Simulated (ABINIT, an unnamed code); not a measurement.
# Quasiparticle gap of Na3P (P6_3/mmc) in ABINIT, part 3 of 3

How does a plane-wave GW calculation on Na3P (P6_3/mmc) run from the first input to the gap?

ABINIT 10.8.3; LDA and many-body steps on it, plane waves. Known limits of the many-body steps: not at the basis limit; screening runs away on this mesh; coarse k mesh.

So far. Step 4 (Empty states on the mesh, 3×3×1 mesh, 136 bands): On this mesh the gap is 0.329 eV. Step 5 (Screening, 3×3×1 mesh, 124 bands, screening to 98 eV): Local fields lower ε∞ by 12 %. The value itself is an artefact of the mesh, where one narrow direct gap carries too much weight.

**6. Self-energy, 3×3×1 mesh, 124 bands, screening to 98 eV**

The self-energy is evaluated for the states that the input lists, and the levels follow from it, in one-shot runs by the linearised quasiparticle equation.

This step: G0W0 on LDA, plane waves, norm-conserving pseudopotentials.

Contents of run.abi:

```
acell 3*1.0 Angstrom
rprim 
  4.979999999973 0.000000000006 0.000000000000
  -2.489999999992 4.312806510820 0.000000000000
  0.000000000000 0.000000000000 8.797000000000
ntypat 2
znucl 11 15
natom 8
typat 1 1 1 1 1 1 2 2
xred 
  0.000000000000 0.000000000000 0.250000000000
  0.000000000000 0.000000000000 0.750000000000
  0.333333333333 0.666666666667 0.583000000000
  0.666666666667 0.333333333333 0.083000000000
  0.333333333333 0.666666666667 0.917000000000
  0.666666666667 0.333333333333 0.417000000000
  0.333333333333 0.666666666667 0.250000000000
  0.666666666667 0.333333333333 0.750000000000
pp_dirpath "pseudos"
pseudos "Na.upf, P.upf"
ecut 38
ngkpt 3 3 1
nshiftk 1
shiftk 0 0 0
kptopt 1
chksymbreak 0
istwfk *1
occopt 1
irdwfk 1
optdriver 4
nband 124
gwcalctyp 0
ecutsigx 38
symsigma 1
nkptgw 1
kptgw 
  0.0000000000 0.0000000000 0.0000000000
bdgw 
  31 34
ecuteps 3.6
irdscr 1
ppmodel 1
indata_prefix "in"
outdata_prefix "out"
tmpdata_prefix "tmp"
```

Launch:

```console
> OMP_NUM_THREADS=1 mpirun -n 4 abinit run.abi > log
```

Numbers of over 12 decimals in the logs are rounded to 6 here.

Log:

```text
.Version 10.8.3 of ABINIT. v10.8.2 released Aug 2026.

 Symmetries : space group P6_3/m m c (#194); Bravais hP (primitive hexag.)
[... echo of the input left out ...]
== DATASET  1 ==================================================================
-   mpi_nproc: 4, omp_nthreads: 1 (-1 if OMP is not activated)

--- !DatasetInfo
iteration_state: {dtset: 1, }
dimensions: {natom: 8, nkpt: 3, mband: 124, nsppol: 1, nspinor: 1, nspden: 1, mpw: 14295, }
cutoff_energies: {ecut:  38.0, pawecutdg:  -1.0, }
electrons: {nelect:   6.40000000E+01, charge:   0.00000000E+00, occopt:   1.00000000E+00, tsmear:   1.00000000E-02, }

 SIGMA: Calculation of the GW corrections

 Based on a program developped by R.W. Godby, V. Olevano, G. Onida, and L. Reining.
 Incorporated in ABINIT by V. Olevano, G.-M. Rignanese, and M. Torrent.
.Using double precision arithmetic ; gwpc =  8

[... cell and pseudopotentials left out ...]
--------------------------------------------------------------------------------

 ==== K-mesh for the wavefunctions ====
 Number of points in the irreducible wedge :     3
[... list of points left out ...]
 Together with 24 symmetry operations and time-reversal symmetry
 yields     9 points in the full Brillouin Zone.

 ==== Q-mesh for screening function ====
 Number of points in the irreducible wedge :     3
[... list of points left out ...]
 Together with 24 symmetry operations and time-reversal symmetry
 yields     9 points in the full Brillouin Zone.

 vcoul_init : cutoff-mode = AUXILIARY_FUNCTION
 q-points for optical limit:   1
     1)      0.000010    0.000020    0.000030
 setmesh: FFT mesh size selected  =    45x   45x   96
          total number of points  =       194400

 Number of electrons calculated from density =   64.0000; Expected =   64.0000
 average of density, n =  0.050195
 r_s =    1.6817
 omega_plasma =   21.6115 [eV]

 === KS Band Gaps ===
  >>>> For spin  1
   Minimum direct gap =   0.3292 [eV], located at k-point      :   0.0000  0.0000  0.0000
   Fundamental gap    =   0.3292 [eV], Top of valence bands at :   0.0000  0.0000  0.0000
                                       Bottom of conduction at :   0.0000  0.0000  0.0000
 SIGMA fundamental parameters:
 PLASMON POLE MODEL  1
 number of plane-waves for SigmaX                14285
 number of plane-waves for SigmaC and W            393
 number of plane-waves for wavefunctions         14285
 number of bands                                   124
 number of independent spin polarizations            1
 number of spinorial components                      1
 number of k-points in IBZ                           3
 number of q-points in IBZ                           3
 number of symmetry operations                      24
 number of k-points in BZ                            9
 number of q-points in BZ                            9
 number of frequencies for dSigma/dE                 9
 frequency step for dSigma/dE [eV]                0.25
 number of omega for Sigma on real axis              0
 max omega for Sigma on real axis  [eV]           0.00
 zcut for avoiding poles [eV]                     0.10

 EPSILON^-1 parameters (SCR file):
 dimension of the eps^-1 matrix on file            393
 dimension of the eps^-1 matrix used               393
 number of plane-waves for wavefunctions         14285
 number of bands                                   124
 number of q-points in IBZ                           3
 number of frequencies                               2
 number of real frequencies                          1
 number of imag frequencies                          1

 matrix elements of self-energy operator (all in [eV])

 Perturbative Calculation

--- !SelfEnergy_ee
iteration_state: {dtset: 1, }
kpoint     : [   0.000,    0.000,    0.000, ]
spin       : 1
KS_gap     :    0.329
QP_gap     :    0.827
Delta_QP_KS:    0.498
data: !SigmaeeData |
     Band     E0 <VxcDFT>   SigX SigC(E0)      Z dSigC/dE  Sig(E)    E-E0       E
       31   1.365 -10.568 -12.734   1.976   0.724  -0.381 -10.705  -0.137   1.228
       32   1.365 -10.568 -12.734   1.976   0.724  -0.381 -10.705  -0.137   1.228
       33   1.694  -7.999  -4.568  -2.958   0.762  -0.312  -7.639   0.361   2.055
       34   3.649  -8.837  -4.689  -3.370   0.764  -0.308  -8.242   0.596   4.245

== END DATASET(S) ==============================================================
================================================================================

 -outvars: echo values of variables after computation  --------
           etotal      0.0000000000E+00
            nband         124
             nkpt           3
          spgroup         194
 [... the other variables as echoed above ...]

 Calculation completed.
```

Numbers from this step:

* G0W0 gap on the points computed: 0.8270 eV
* starting gap on the mesh: 0.3293 eV
* k of the valence top: 0, 0, 0
* k of the conduction bottom: 0, 0, 0
* Z at the valence top: 0.724
* Z at the conduction bottom: 0.762
* least direct G0W0 gap on the computed points: 0.8270 eV

The gap on the mesh goes from 0.33 eV to 0.83 eV, a correction of +0.50 eV.

Limits: finite bands, cutoff and mesh; coarse k mesh. v1 is the top filled band, c1 the lowest empty one. Levels before and after the correction, in eV, zero at the valence-band top of each column:

```tsv
	conduction bottom	valence top
Kohn-Sham	0.33	0.00
G0W0	0.83	0.00
```

```tsv
	level	energy (eV)
Kohn-Sham	Γ v2-v1	0.000
Kohn-Sham	Γ c1	0.329
Kohn-Sham	Γ c2	2.284
G0W0	Γ v2-v1	0.000
G0W0	Γ c1	0.827
G0W0	Γ c2	3.017
```

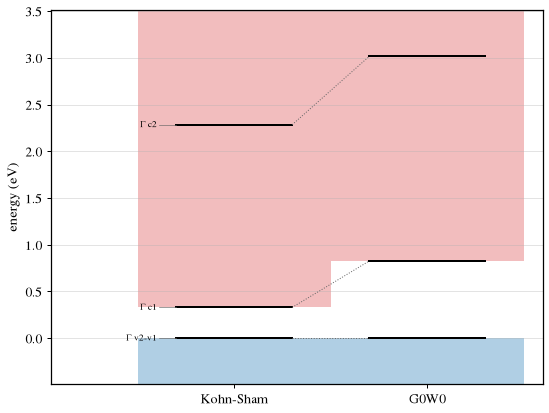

Levels before and after the correction. Shaded: valence and conduction bands.

**8. Summary of results**

```json
{
 "LDA gap": "0.33 eV, direct",
 "G0W0 gap on the mesh": "0.83 eV",
 "GW settings": "3×3×1 mesh, 124 bands, screening to 98 eV, Godby-Needs plasmon pole",
 "known limits": "not at the basis limit; screening runs away on this mesh; coarse k mesh"
}
```

G0W0 moves the gap on the mesh from 0.33 eV to 0.83 eV (+0.50 eV), with Z of 0.72 and 0.76 at the edges. Local fields lower the RPA ε∞ on this mesh from 241.88 to 212.30; a Γ-centred mesh this coarse tends to raise both, most where the direct gap is narrow, while a short band sum lowers them. Only 1 of the mesh's irreducible points was corrected, so a valley elsewhere could overtake. Bands and cutoff are finite, so the gap is not at the basis limit. The miss can reach some tenths of an eV and take either sign; the mesh is an error of its own. In the G0W0 run levels were corrected at 1 k point alone, so a gap called «on the mesh» is the least over those, and an edge elsewhere would be missed. The 3×3×1 mesh is coarse for this cell, which bears on the long-range parts of exchange and screening. On this mesh the RPA ε∞ passes 90, more than nearly any semiconductor shows; a coarse mesh does this where one point with a narrow direct gap carries much weight. The screening is then too strong, and the G0W0 gap should not be taken as the material's.

[Paths, hosts, dates, memory and timing lines, banners, echoed tables and standing remarks are left out of the program output.]

[Logs are printed without paths, hosts, clocks, repeated set-up lines and the standing remarks that a program may print on its own settings, such as how far it seeks lower states.]

[Runs of the session that timed out or met a known fault of the program may be left out.]

[Hosts, paths, dates, database ids (printed as entryN), source tags and the programs' standing remarks are cut or masked in the printed files.]

[G0W0 gaps are taken among the corrected bands and points alone; a level outside them can change the order at an edge.]

[Where the unnamed code stands beside ABINIT at settings called matched, ABINIT's density can come from a denser mesh and the files from another edition; pairs whose starting gaps differed by over 0.03 eV were left out, so agreement reads better than it is.]
